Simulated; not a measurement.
# CdCl₂: electron bands

CdCl₂ in the tetragonal space group P4̄m2, a = 3.986 Å and c = 5.658 Å. The plot shows bands calculated with the PBEsol functional (a plane-wave cutoff of 420 eV and 6 × 6 × 4 k-points). Dots are the computed points. Zero is the top of the valence band.

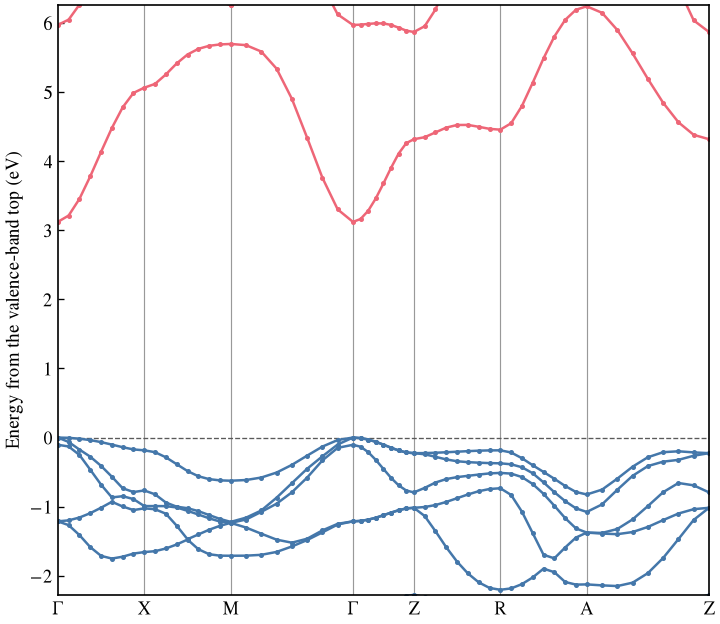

## Exercises

1. Where on the path is the highest filled state?
2. Where does the lowest empty state lie?
3. Is the gap on this path direct, and how large is it?

## Answers

1. At Γ.
2. At Γ.
3. Direct, 3.12 eV.

Gaps from PBEsol tend to fall short of measured ones, often by a third or more. The run leaves out spin–orbit coupling, which splits some of these bands by up to a few tenths of an eV. This is not the usual form of CdCl₂, which has the space group R3̄m.

Wall times of the underlying runs (PBEsol, CdCl2, 3 atoms, k-mesh 6×6×4, cutoff 420 eV), all on 2 threads of Arm Neoverse V2, shared host:

| run | dense mesh | wall time |
| --- | --- | --- |
| cell relaxation | – | 5.5 s |
| SCF, dense-mesh levels and bands, from a saved state | 14×14×10 | 21 s |
